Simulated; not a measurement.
# PbSe (Clausthalite, Fm-3m): pressure against volume, fitted and tested on a withheld row

System: PbSe (Clausthalite, Fm-3m), 1 Se and 1 Pb in the cell. From the study “Phonons of PbSe (Clausthalite, Fm-3m) against volume”.

Method: DFT LDA, scalar-relativistic, plane waves, PAW; PAW set soft_1. Settings shared by all rows: cutoff 420 eV. Spin-orbit coupling is left out, which can matter for the heavy elements here. The PAW files were made for PBE; the program adapts parts of them to the functional of the run, but their partial waves stay those of PBE, an approximation that was not tested in this session. Only the zone centre was solved, so an instability at another wavevector cannot show here.

Each row is one cell with its response, relaxed at fixed volume as far as symmetry leaves anything free; energies are extrapolated to zero smearing, and E0 is that at rest; imaginary frequencies occur in the series; shape and atoms are relaxed in each cell where symmetry leaves them free.

The table, with one value held back:

| volume (Å³/atom) | pressure (GPa) |
| --- | --- |
| 24.813 | 7.70 |
| 25.364 | 5.79 |
| 25.916 | 4.09 |
| 26.467 | 2.55 |
| 27.019 | 1.19 |
| 27.294 | 0.60 |
| 27.57 | 0.00 |
| 28.121 | -1.11 |
| 28.673 | ? |
| 29.224 | -2.99 |

Q: What pressure should the row at volume = 28.673 Å³/atom hold? Fit a suitable law to the other rows.

**Law.** The bulk modulus is B = −dP/d ln V, and it changes with volume, so the pressure is fitted as a parabola in u = ln(V/27.294). In symbols, P = c0 + c1 u + c2 u², with pressure in GPa.

**Fit.** Least squares on 9 rows gives c0 = 0.56991, c1 = -61.2252 and c2 = 139.061.

| volume (Å³/atom) | u | computed | fit | computed − fit |
| --- | --- | --- | --- | --- |
| 24.813 | -0.095299 | 7.70 | 7.668 | 0.032 |
| 25.364 | -0.073336 | 5.79 | 5.808 | -0.018 |
| 25.916 | -0.051806 | 4.09 | 4.115 | -0.025 |
| 26.467 | -0.030768 | 2.55 | 2.585 | -0.035 |
| 27.019 | -0.010127 | 1.19 | 1.204 | -0.014 |
| 27.294 | 0 | 0.60 | 0.570 | 0.030 |
| 27.57 | 0.010061 | 0.00 | -0.032 | 0.032 |
| 28.121 | 0.02985 | -1.11 | -1.134 | 0.024 |
| 29.224 | 0.068323 | -2.99 | -2.964 | -0.026 |

At V = 27.294, where u = 0, the slope gives B = −dP/d ln V = 61.2 GPa. The fit crosses zero pressure at u = 0.00951, V = 27.55 Å³/atom.

**Prediction.** At volume = 28.673 Å³/atom, u = 0.049289, so the law predicts -2.110 GPa. The computed value is -2.10 GPa, 0.010 above the prediction (0.5 % of it). The row lies between fitted rows, so this is an interpolation. The miss is smaller than the rms residual of the fit, 0.027.

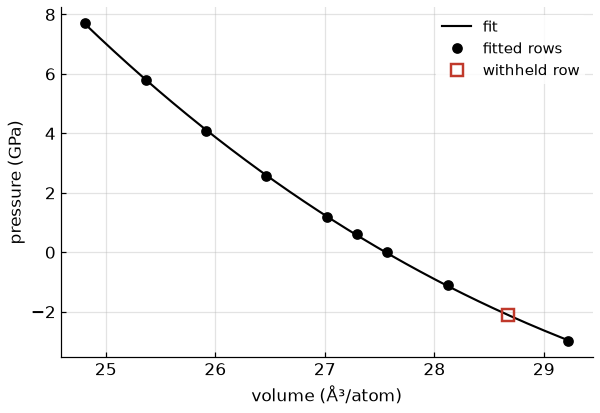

The rows, the fitted law and the withheld row.

Measured cost of this study's runs, whether or not they are used above (LDA, PbSe, 2 atoms, cutoff 420 eV), all on 4 threads of Intel Xeon Platinum 8581C at 2.30GHz (Emerald Rapids), shared host:

| run | k-mesh | runs | wall time |
| --- | --- | --- | --- |
| cell relaxation | 10×10×10 | 1 | 2 s |
| cell relaxation | 12×12×12 | 1 | 2.4 s |
| DFPT phonons | 12×12×12 | 10 | 6.5 to 7.9 s each |
| SCF | 12×12×12 | 9 | 0.65 to 1 s each |

[Hosts, paths, dates, database ids (printed as entryN), source tags and the programs' standing remarks are cut or masked in the printed files.]
